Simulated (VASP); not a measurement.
## Run report: Si, ELF calculation

- system: Si (1 atom in the cell)
- method: Kohn-Sham DFT of a periodic cell, PBEsol, VASP PAW PBE potentials, recommended, no spin polarisation (VASP 6.6.1)

The structure derives from a Materials Project entry.

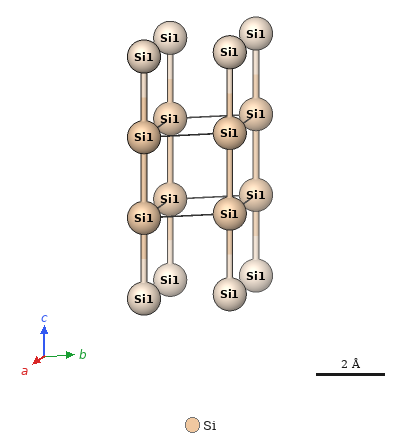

Figure 1. The structure as given in the input (ball-and-stick view of the cell of the calculation, seen slightly off an axis; neighbours outside the cell are drawn fainter; atoms are numbered from 1 in the order of the input).

Results in brief:

| quantity | value |
| --- | --- |
| outcome | converged |
| space group (tolerance 0.01 Å) | P6/mmm (191) |
| electrons treated | 4 |
| free energy | −5.5548 eV |
| Fermi energy of the self-consistent step | 9.607 eV |
| gap on the k-point mesh | none (metallic) |
| pressure | 0.69 GPa |
| largest force (length of the vector) | under 0.001 eV/Å |
| hardware | 1 thread of Intel Xeon (Sapphire Rapids), 360 GiB of memory available, shared host |
| wall time | 7.4 s |
| peak memory | 0.11 GiB |

INCAR:
```
PREC = Accurate
ENCUT = 520
EDIFF = 1E-7
ISMEAR = 0
SIGMA = 0.02
LREAL = F
LASPH = T
NELM = 100
ALGO = Normal
ISIF = 2
LWAVE = F
LCHARG = T
GGA = PS
LELF = T
```

KPOINTS:
```
Automatic mesh
0
Gamma
  12 12 11
```

POSCAR:
```
Si
1.0
    2.6205428149      0.0000000000      0.0000000000
   -1.3102714075      2.2694566494      0.0000000000
    0.0000000000      0.0000000000      2.4663543900
Si
1
Direct
    0.0000000000      0.0000000000      0.0000000000
```

Run as:
```bash
cat potpaw_PBE.64/Si/POTCAR > POTCAR
mpirun -np 1 vasp_std > vasp.out
```

OSZICAR:
```
N       E                     dE             d eps       ncg     rms          rms(c)
DAV:   1    -0.184884351944E+01   -0.18488E+01   -0.17994E+03  1422   0.508E+02
DAV:   2    -0.554087944449E+01   -0.36920E+01   -0.35340E+01  1944   0.433E+01
DAV:   3    -0.557138704592E+01   -0.30508E-01   -0.30449E-01  1680   0.431E+00
DAV:   4    -0.557144336830E+01   -0.56322E-04   -0.56322E-04  2016   0.203E-01
DAV:   5    -0.557144345605E+01   -0.87754E-07   -0.88105E-07  1656   0.547E-03    0.311E+00
DAV:   6    -0.556110342201E+01    0.10340E-01   -0.26144E-03  1680   0.299E-01    0.175E+00
DAV:   7    -0.555487789764E+01    0.62255E-02   -0.52569E-03  1530   0.436E-01    0.150E-01
DAV:   8    -0.555483042099E+01    0.47477E-04   -0.13434E-04  1878   0.886E-02    0.117E-02
DAV:   9    -0.555482972469E+01    0.69630E-06   -0.41896E-06  1764   0.197E-02    0.600E-03
DAV:  10    -0.555482953131E+01    0.19337E-06   -0.35420E-07  1866   0.374E-03    0.334E-04
DAV:  11    -0.555482951875E+01    0.12560E-07   -0.17620E-08   840   0.122E-03
   1 F= -.55548295E+01 E0= -.55547444E+01  d E =-.170235E-03
```

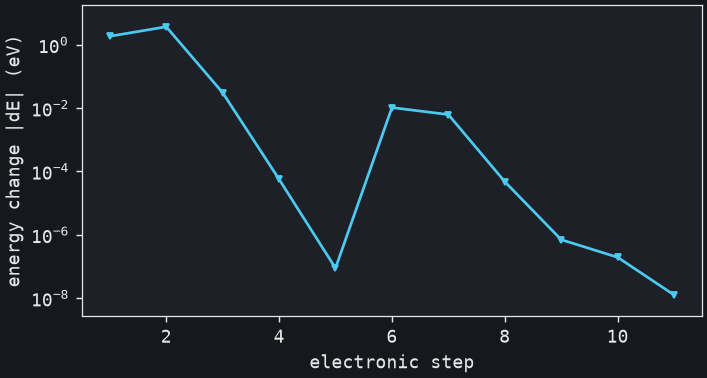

Figure 2. Convergence of the self-consistent field: energy change |dE| against the electronic step. It takes 11 electronic steps. The density is held fixed in the first few steps, and dE rises again when its update begins.

Parts of OUTCAR:
```
PREC = Accurate
   ENCUT = 520
   EDIFF = 1E-7
   ISMEAR = 0
   LREAL = F
   LASPH = T
   NELM = 100
   ISIF = 2
   GGA = PS

 ion  position               nearest neighbor table
   1  0.000  0.000  0.000-

  LATTYP: Found a hexagonal cell.
 ALAT       =     2.6205428149
 C/A-ratio  =     0.9411616463

  Lattice vectors:

 A1 = (   2.6205428149,   0.0000000000,   0.0000000000)
 A2 = (  -1.3102714075,   2.2694566494,   0.0000000000)
 A3 = (   0.0000000000,   0.0000000000,   2.4663543900)

Analysis of symmetry for initial positions (statically):
=====================================================================
 Subroutine PRICEL returns:
 Original cell was already a primitive cell.

 Routine SETGRP: Setting up the symmetry group for a
 hexagonal supercell.

 Subroutine GETGRP returns: Found 24 space group operations
 (whereof 24 operations were pure point group operations)
 out of a pool of 24 trial point group operations.

The static configuration has the point symmetry D_6h.

Analysis of symmetry for dynamics (positions and initial velocities):
=====================================================================
 Subroutine PRICEL returns:
 Original cell was already a primitive cell.

 Routine SETGRP: Setting up the symmetry group for a
 hexagonal supercell.

 Subroutine GETGRP returns: Found 24 space group operations
 (whereof 24 operations were pure point group operations)
 out of a pool of 24 trial point group operations.

The dynamic configuration has the point symmetry D_6h.

 Subroutine INISYM returns: Found 24 space group operations
 (whereof 24 operations are pure point group operations),
 and found     1 'primitive' translations

----------------------------------------------------------------------------------------

                                     Primitive cell

  volume of cell :      14.6679

  direct lattice vectors                    reciprocal lattice vectors
     2.620542815  0.000000000  0.000000000     0.381600329  0.220317053  0.000000000
    -1.310271407  2.269456649  0.000000000     0.000000000  0.440634105  0.000000000
     0.000000000  0.000000000  2.466354390     0.000000000  0.000000000  0.405456736

  length of vectors
     2.620542815  2.620542815  2.466354390     0.440634105  0.440634105  0.405456736

  position of ions in fractional coordinates (direct lattice)
     0.000000000  0.000000000  0.000000000

  ion indices of the primitive-cell ions
   primitive index   ion index
                 1           1

----------------------------------------------------------------------------------------

 KPOINTS: Automatic mesh

Automatic generation of k-mesh.
 Grid dimensions read from file:
 generate k-points for:   12   12   11

 Generating k-lattice:

  Cartesian coordinates                     Fractional coordinates (reciprocal lattice)
     0.031800027  0.018359754  0.000000000     0.083333333  0.000000000  0.000000000
     0.000000000  0.036719509  0.000000000     0.000000000  0.083333333  0.000000000
     0.000000000  0.000000000  0.036859703     0.000000000  0.000000000  0.090909091

  Length of vectors
     0.036719509  0.036719509  0.036859703

  Shift w.r.t. Gamma in fractional coordinates (k-lattice)
     0.000000000  0.000000000  0.000000000

 Subroutine IBZKPT returns following result:
 ===========================================

 Found    114 irreducible k-points:

 Following reciprocal coordinates:
            Coordinates               Weight
  0.000000  0.000000  0.000000      1.000000
  0.083333  0.000000  0.000000      6.000000
  0.166667  0.000000  0.000000      6.000000
  0.250000  0.000000  0.000000      6.000000
  0.333333  0.000000  0.000000      6.000000
  0.416667  0.000000  0.000000      6.000000
  0.500000  0.000000  0.000000      3.000000
  0.083333  0.083333  0.000000      6.000000
  0.166667  0.083333  0.000000     12.000000
  0.250000  0.083333  0.000000     12.000000
  0.333333  0.083333  0.000000     12.000000
  0.416667  0.083333  0.000000     12.000000
  0.166667  0.166667  0.000000      6.000000
  0.250000  0.166667  0.000000     12.000000
  0.333333  0.166667  0.000000     12.000000
  0.416667  0.166667  0.000000      6.000000
  0.250000  0.250000  0.000000      6.000000
  0.333333  0.250000  0.000000     12.000000
  0.333333  0.333333  0.000000      2.000000
  0.000000  0.000000  0.090909      2.000000
  0.083333  0.000000  0.090909     12.000000
  0.166667  0.000000  0.090909     12.000000
  0.250000  0.000000  0.090909     12.000000
  0.333333  0.000000  0.090909     12.000000
 [... further k-points ...]
   k-points           NKPTS =    114   k-points in BZ     NKDIM =    114   number of bands    NBANDS=      6
   number of dos      NEDOS =    301   number of ions     NIONS =      1
   total plane-waves  NPLWV =   7200
   dimension x,y,z NGX =    20 NGY =   20 NGZ =   18
   dimension x,y,z NGXF=    40 NGYF=   40 NGZF=   36
   ions per type =               1
   NGX,Y,Z   is equivalent  to a cutoff of  12.69, 12.69, 12.13 a.u.
   NGXF,Y,Z  is equivalent  to a cutoff of  25.38, 25.38, 24.27 a.u.
 SYSTEM =  unknown system
   PREC   = accura    normal or accurate (medium, high low for compatibility)
   ISTART =      0    job   : 0-new  1-cont  2-samecut
   ICHARG =      2    charge: 1-file 2-atom 10-const
   ISPIN  =      1    spin polarized calculation?
   LNONCOLLINEAR =      F non collinear calculations
   LSORBIT =      F    spin-orbit coupling
   LASPH  =      T    aspherical Exc in radial PAW
   ENCUT  =  520.0 eV  38.22 Ry    6.18 a.u.   4.87  4.87  4.59*2*pi/ulx,y,z
   NELM   =    100;   NELMIN=  2; NELMDL= -5     # of ELM steps
   EDIFF  = 0.1E-06   stopping-criterion for ELM
   LREAL  =      F    real-space projection
   EDIFFG = 0.1E-05   stopping-criterion for IOM
   NSW    =      0    number of steps for IOM
   IBRION =     -1    ionic relax: 0-MD 1-quasi-New 2-CG
   NFREE  =      0    steps in history (QN), initial steepest desc. (CG)
   ISIF   =      2    stress and relaxation
   ISYM   =      2    0-nonsym 1-usesym 2-fastsym
   POTIM  = 0.5000    time-step for ionic-motion
   TEBEG  =    0.0;   TEEND  =   0.0 temperature during run
   PSTRESS=    0.0 pullay stress
   NELECT =       4.0000    total number of electrons
   NUPDOWN=      -1.0000    fix difference up-down
   EMIN   =  10.00;   EMAX   =-10.00  energy-range for DOS
   EFERMI =   0.00;   METHOD = LEGACY
   ISMEAR =     0;   SIGMA  =   0.02  broadening in eV -4-tet -1-fermi 0-gaus
   EFERMI_NEDOS =   21; number of points for ismear=-14 and -15
   IALGO  =     38    algorithm
   IMIX   =      4    mixing-type and parameters
     AMIX     =   0.40;   BMIX     =  1.00
     AMIX_MAG =   1.60;   BMIX_MAG =  1.00
  volume/ion in A,a.u.               =      14.67        98.98
  Fermi-wavevector in a.u.,A,eV,Ry     =   1.061627  2.006184 15.334472  1.127052
  Thomas-Fermi vector in A             =   2.197050
   LORBIT       =      0    0 simple, 1 ext, 2 COOP (PROOUT), +10 PAW based schemes
   GGA     = PS    functional components
   LHFCALC =     F    Hartree Fock is set to
   AEXX    =    0.0000 exact exchange contribution
   IVDW    =     0    specifies the selected vdW correction
   LEPSILON=     F    determine dielectric tensor
   LRPA    =     F    only Hartree local field effects (RPA)
 non-spin polarized calculation
 Gauss-broadening in eV      SIGMA  =   0.02
  energy-cutoff  :      520.00
  volume of cell :       14.67
 maximum number of plane-waves:       408
 NGX is ok and might be reduce to    20
   NGX =  9   NGY =  9   NGZ =  9

 number of electron       4.0000000 magnetization

 Free energy of the ion-electron system (eV)
  ---------------------------------------------------
  ext. energy  EPLUGINS =         0.00000000
  ---------------------------------------------------
  free energy    TOTEN  =        -5.55482952 eV

  energy without entropy =       -5.55465928  energy(sigma->0) =       -5.55474440

 E-fermi :   9.6067     XC(G=0): -11.1320     alpha+bet :-16.3517

 val. band max:        9.6052512190   @ k =   0.3333   0.2500   0.4545
 cond. band min:       9.6531440285   @ k =   0.4167   0.1667   0.0000
 fundamental gap:      0.0478928095
 Fermi energy:         9.6067263709

 k-point     1 :       0.0000    0.0000    0.0000
  band No.  band energies     occupation
      1      -4.4977      2.00000
      2      17.1731      0.00000
      3      17.6380      0.00000
      4      20.0089      0.00000
      5      20.0089      0.00000
      6      21.9115      0.00000

 k-point     2 :       0.0833    0.0000    0.0000
  band No.  band energies     occupation
      1      -4.3026      2.00000
      2      16.3606      0.00000
      3      17.8017      0.00000
      4      18.8775      0.00000
      5      18.8928      0.00000
      6      21.9599      0.00000

 k-point     3 :       0.1667    0.0000    0.0000
  band No.  band energies     occupation
      1      -3.7187      2.00000
      2      13.7370      0.00000
      3      17.4478      0.00000
      4      17.9708      0.00000
      5      18.2911      0.00000
      6      22.0984      0.00000

 k-point     4 :       0.2500    0.0000    0.0000
  band No.  band energies     occupation
      1      -2.7501      2.00000
      2      10.6076      0.00000
      3      16.2934      0.00000
      4      17.2951      0.00000
      5      19.1006      0.00000
      6      22.7223      0.00000

 k-point     5 :       0.3333    0.0000    0.0000
  band No.  band energies     occupation
      1      -1.4046      2.00000
      2       7.6028      2.00000
      3      15.4612      0.00000
      4      16.7047      0.00000
      5      20.2124      0.00000
      6      23.8646      0.00000

 [... the levels of 18 k-points are left out ...]

 k-point    24 :       0.3333    0.0000    0.0909
  band No.  band energies     occupation
      1      -1.2137      2.00000
      2       7.7674      2.00000
      3      15.6234      0.00000
      4      16.0144      0.00000
      5      19.0668      0.00000
      6      25.8432      0.00000

 [... further k-points ...]

------------------------ aborting loop because EDIFF is reached ----------------------------------------

  FORCE on cell =-STRESS in cart. coord.  units (eV):
  Direction    XX          YY          ZZ          XY          YZ          ZX
  --------------------------------------------------------------------------------------
  -------------------------------------------------------------------------------------
  Total       -0.1056675     -0.1056675      0.4007750      0.0000000     -0.0000000      0.0000000
  in kB      -11.5420568    -11.5420568     43.7766498      0.0000000     -0.0000000      0.0000000
  external PRESSURE =       6.8975120 kB  Pullay stress =       0.0000000 kB

 VOLUME and BASIS-vectors are now :
 -----------------------------------------------------------------------------
  energy-cutoff  :      520.00
  volume of cell :       14.67
      direct lattice vectors                 reciprocal lattice vectors
     2.620542815  0.000000000  0.000000000     0.381600329  0.220317053  0.000000000
    -1.310271407  2.269456649  0.000000000     0.000000000  0.440634105  0.000000000
     0.000000000  0.000000000  2.466354390     0.000000000  0.000000000  0.405456736

 POSITION                                       TOTAL-FORCE (eV/Angst)
 -----------------------------------------------------------------------------------
      0.00000      0.00000      0.00000         0.000000      0.000000      0.000000
 -----------------------------------------------------------------------------------
    total drift:                               -0.000000      0.000000      0.000000

  FREE ENERGIE OF THE ION-ELECTRON SYSTEM (eV)
  ---------------------------------------------------
  free  energy   TOTEN  =        -5.5548295188 eV

  energy  without entropy=       -5.5546592841  energy(sigma->0) =       -5.55474440
```

CONTCAR:
```
Si
   1.00000000000000
     2.6205428148999999    0.0000000000000000    0.0000000000000000
    -1.3102714074999999    2.2694566493999999    0.0000000000000000
     0.0000000000000000    0.0000000000000000    2.4663543899999998
  Si
     1
Direct
     0.0000000000000000    0.0000000000000000    0.0000000000000000

  0.00000000E+00  0.00000000E+00  0.00000000E+00
```
